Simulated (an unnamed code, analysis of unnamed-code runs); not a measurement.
# V_S (site 2) (0) in a 84-atom cell of SrAl2S4 (Cccm), part 2 of 2

How does the lattice of SrAl2S4 (Cccm) respond to V_S (site 2) at charge 0, and which states lie at the filling edge? The model is a cell of 84 host atoms with 1 S taken out.

unnamed code; plane-wave PAW DFT, PBEsol; relaxation and single points of a defect supercell.

So far: The starting structure; Relaxation, PBEsol.

## (3) Single point on the relaxed structure

Level of this step: plane-wave PAW DFT, PBEsol; single point of a neutral defect supercell on the structure relaxed with PBEsol (unnamed code).

This run also reports how far each state near the gap is spread.

q0.point/input.yaml reads:

```yaml
crystal:
  checkpoint: "../q0.relax_smeared.run"
  host: checkpoint
basis:
  ecutwfc: 420
  xc_grid: 2
hamiltonian:
  xc: pbesol
kpoints:
  mp_grid: { grid: [1, 1, 1] }
scf:
  occupations: { method: fermi_dirac, width: 0.01 }
  max_iter: 60
output:
  forces: true
  eigenvalues: true
  charged_corrections:
    epsilon: [5.15, 4.65, 4.64]
    static_epsilon: [9.32, 8.46, 7.92]
    defect_position: [0.5, 0.25, 0.834862]
  eigenstates: { localisation: true }
  populations: true
  band_densities: [{ bands: [v1, v1] }, { bands: [c1, c1] }]
  write_density: true
  write_potential: true
  volumetric_format: npy
  elf: true
checkpoint:
  read: "../q0.relax_smeared.run"
  write: "../q0.point.run"
  compress: false
  write_wavefunctions: false
  write_every: 100000
```

Run with:

```sh
> dft run input.yaml --threads 4 --pin off --max-ram 7536MiB --backend cpu --events-out ev --progress --plain --runs-dir out
```

Numbers of over 12 decimals in the logs are rounded to 6 here.

What it wrote:

```text
[...]
crystal.checkpoint: the structure is that of <dir>, a `relax` run, at its step 6: its result, under pbesol at a charge of 0 e; 83 atoms read, 0 with a starting moment; crystal.structure_sha256 for this input is
[...]
Crystal: 83 atoms, lattice volume = 1916.569 Å³
Basis set: ecut = 420 eV, 37457 PW (Γ), exchange–correlation on 216×160×144 points (8 copies of the dense FFT grid, shifted against one another)
Bands: 320, of which v1, the nominal top of the filled ones, is band 237 counted from 1 (236 counted from 0)
Symmetry: 1 space group operations
[...]
k-points: 1
[...]
SCF iter   1: F=—  HF=-96205.306894 eV  |F-HF|=—  |Δ(HF+E_count)|=         —  Δρ=1.42e-6  dr2=6.93e-8  ethr=4.63e-11  ⟨swp⟩=6.0  Hψ=780  notcnv=0
[...]
SCF iter   2: F=-96205.306894 eV  HF=-96205.306894 eV  |F-HF|=1.31e-8  |Δ(HF+E_count)|=   8.70e-9  Δρ=7.68e-7  dr2=1.85e-8  ethr=1.46e-11  ⟨swp⟩=9.0  Hψ=1843  notcnv=0
SCF 1 converged in 2 iterations: F = -96205.306894 eV  dr2 = 1.85e-8
[...]
SCF converged after 2 iterations
Free energy (F): -96205.306894 eV
[...]
Internal energy: -96205.306894 eV  (E = F + TS)
E sigma→0 (E₀):  -96205.306894 eV
Fermi energy:    6.626150 eV
[...]
--- Forces (eV/Å), atoms counted from 1 ---
  atom   1  Sr    -0.00220125    -0.00120593     0.00142607
  atom   2  Sr    -0.00016041     0.00055831    -0.00067604
  [... 6 atoms left out ...]
  atom   9  Sr     0.00151054    -0.00449673    -0.00090199
  atom  10  Sr    -0.00094803     0.00271497    -0.00019489
  [... 4 atoms left out ...]
  atom  15  Al     0.00932259    -0.00158177     0.00125119
  [... 5 atoms left out ...]
  atom  21  Al    -0.00939432     0.00070375     0.00184572
  [... 11 atoms left out ...]
  atom  33  Al     0.00160119     0.00083330    -0.00045509
  [... 6 atoms left out ...]
  atom  40  S      0.00005474    -0.00130817    -0.00006453
  [... 5 atoms left out ...]
  atom  46  S     -0.00047435     0.00080003    -0.00042790
  [... 22 atoms left out ...]
  atom  69  S      0.00027718     0.00026590    -0.00110661
  [... 5 atoms left out ...]
  atom  75  S      0.00127205    -0.00050567     0.00046824
  [... 1 atom left out ...]
  atom  77  S     -0.00049779    -0.00025403    -0.00069600
  [... 6 atoms left out ...]
  max |Σ_I F_I| component: 2.20e-5 eV/Å
--- Band table (eV) ---
[...]
--- Löwdin populations: 83 sites ---
  site symbol       q [e]
     0     Sr      8.3152
     1     Sr      8.3134
  [... 6 atoms left out ...]
     8     Sr      8.3136
     9     Sr      8.3136
  [... 4 atoms left out ...]
    14     Al      2.7350
  [... 5 atoms left out ...]
    20     Al      2.7350
  [... 11 atoms left out ...]
    32     Al      2.4485
  [... 6 atoms left out ...]
    39      S      6.5804
  [... 5 atoms left out ...]
    45      S      6.5805
  [... 22 atoms left out ...]
    68      S      6.6034
  [... 5 atoms left out ...]
    74      S      6.5772
  [... 1 atom left out ...]
    76      S      6.5772
  [... 6 atoms left out ...]
  spilling = 0.012381 (of n_electrons = 474.000000)
--- Band densities, each state counted as filled ---
  window                                       electrons  max residual (eV)  cut levels
  bands: [v1, v1]                               2.000000             1.1e-9           0
  bands: [c1, c1]                               2.000000             3.1e-5           0
```

Run time: 6 s. Hardware: 4 threads of Intel Xeon 6975P-C (Granite Rapids), shared host; peak memory 2 GiB; 22 s of CPU time.

From eigenstates.tsv, first k-point; energies on the run's zero. The participation number counts the atoms that a state is spread over, of 83; bands count from 0.

| spin | band | energy (eV) | occupation | participation | largest share on | share |
| --- | --- | --- | --- | --- | --- | --- |
| both | 231 | 4.188 | 2.00 | 44.8 | S80 | 0.04 |
| both | 232 | 4.235 | 2.00 | 22.7 | S74 | 0.07 |
| both | 233 | 4.255 | 2.00 | 30.7 | S61 | 0.05 |
| both | 234 | 4.305 | 2.00 | 29.5 | S53 | 0.05 |
| both | 235 | 4.312 | 2.00 | 27.9 | S69 | 0.07 |
| both | 236 | 5.249 | 2.00 | 6.3 | Al15 | 0.25 |
| both | 237 | 8.003 | 0.00 | 9.3 | Al15 | 0.21 |
| both | 238 | 8.172 | 0.00 | 60.3 | Sr1 | 0.03 |
| both | 239 | 8.267 | 0.00 | 28.3 | Al15 | 0.09 |
| both | 240 | 8.293 | 0.00 | 79.9 | Sr10 | 0.02 |
| both | 241 | 8.324 | 0.00 | 58.3 | Al15 | 0.05 |

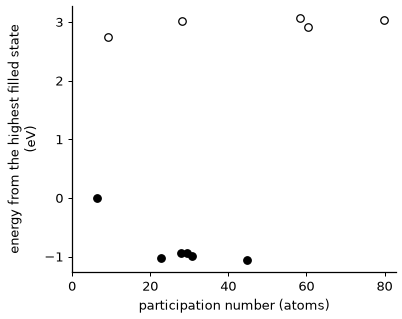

States next to the filling edge at the first k-point: energy against spread. Filled marks are occupied, open marks empty.

Under PBEsol at the zone centre alone, the highest filled state is spread over 6 of 83 atoms, and the lowest empty one, 2.75 eV above it, is spread over 9 of 83 atoms.

Löwdin populations of the atoms near the centre, and their excess over far atoms of the same element, which can also hold differences between inequivalent host sites (the log counts sites from 0):

| atom | distance from the centre (Å) | electrons | excess |
| --- | --- | --- | --- |
| Al21 | 2.09 | 2.735 | 0.286 |
| Al15 | 2.10 | 2.735 | 0.286 |
| Sr9 | 3.18 | 8.314 | -0.001 |
| Sr10 | 3.19 | 8.314 | -0.001 |
| S77 | 3.40 | 6.577 | 0.004 |
| S75 | 3.41 | 6.577 | 0.004 |
| S69 | 3.55 | 6.603 | 0.030 |
| S46 | 3.66 | 6.580 | 0.007 |

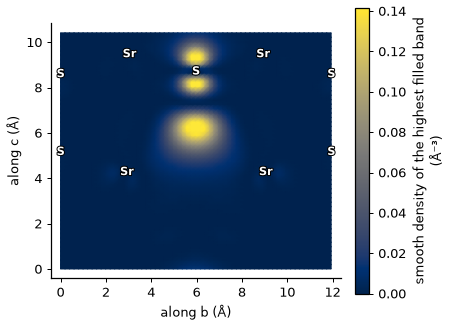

Smooth density of the highest filled band in the bc plane at fractional x = 0.500, through the centre, with atoms of Sr and S within 0.45 Å of it.

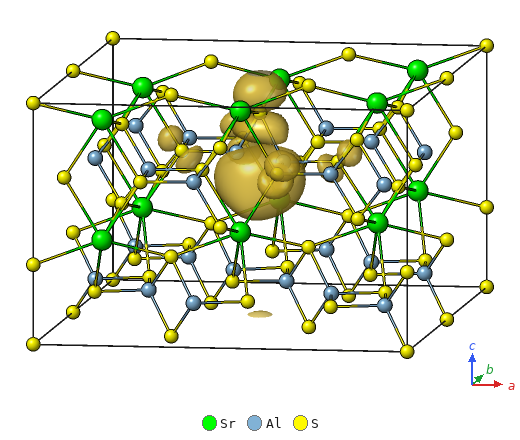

Surface of smooth density of the highest filled band = 0.0096 Å⁻³, which holds about 70 % of the integral of its size. Bonds to atoms that aren't drawn are left out.

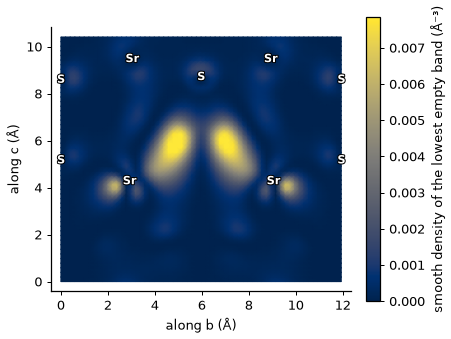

Smooth density of the lowest empty band in the bc plane at fractional x = 0.500, through the centre, with atoms of Sr and S within 0.45 Å of it.

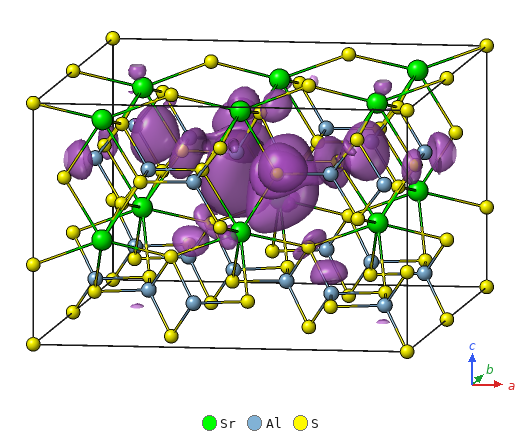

Surface of smooth density of the lowest empty band = 0.0043 Å⁻³, which holds about 70 % of the integral of its size. Bonds to atoms that aren't drawn are left out.

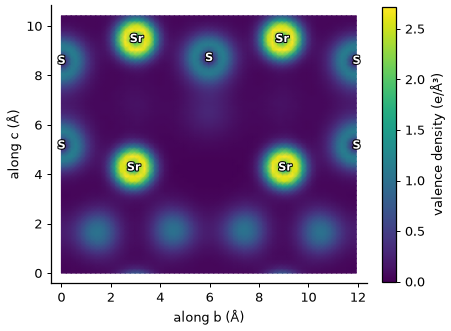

Valence density in the bc plane at fractional x = 0.500, through the centre, with atoms of Sr and S within 0.45 Å of it. It is the smooth field of the valence electrons, not physical close to the nuclei.

From the caveats of place-levels on the PBEsol run of this state at the zone centre alone, each cut to its opening words:

- charge 0: its only k-point is the zone centre, where a defect's energies can be off by tenths of an eV or more
- charge 0: its displacements don't fall off away from the defect: farther atoms stand 0.014 Å off the host's places

## (4) What came out

```yaml
charge: 0
total_moment: none, the run has no spin polarisation
energy_gained_in_the_first_finished_relaxation_of_this_state_as_set_up: 2.51 eV, from the randomly displaced start
largest_displacement_from_the_ideal_sites: 0.19 Å
atoms_nearest_to_the_centre: Al 2.09, Al 2.10, Sr 3.18, Sr 3.19, S 3.40, S 3.41 Å
highest_filled_state_at_the_first_k_point: spread over 6 of 83 atoms
lowest_empty_state_at_the_first_k_point: 2.75 eV above it, spread over 9 of 83 atoms
```

In words: At charge 0 the cell relaxes by 2.51 eV from its start (a figure that depends in part on that start) in its first finished relaxation; after the last one (PBEsol) atoms stand up to 0.19 Å from the ideal sites; at the first k-point the highest filled state is spread over 6 of 83 atoms and the lowest empty one lies 2.75 eV above it. place-levels (PBEsol) holds charge 0 at 0 μB, and puts (+1/0) at 0.99 eV above the valence top, with a gap of 3.80 eV. The energy fell by 2.506 eV from the randomly displaced start; against the sites as typed, Al21 ends farthest off, by 0.19 Å, once the mean shift is taken out. Keep in mind: sampling at the zone centre alone can move energies of charged and open-shell states by tenths of an eV or more in cells of this size; PBEsol makes the gap too small and tends to spread out bound carriers.

[Logs are printed without paths, hosts, clocks, repeated set-up lines and the standing remarks that a program may print on its own settings, such as how far it seeks lower states.]

[Hosts, paths, dates, database ids (printed as entryN), source tags and the programs' standing remarks are cut or masked in the printed files.]

[A defect's name tells the site on which it was built; relaxed atoms can leave that site.]

[For some hosts the program warned that the k-mesh of the response run may be too coarse for force constants and the static dielectric constant; such warnings are not shown here.]
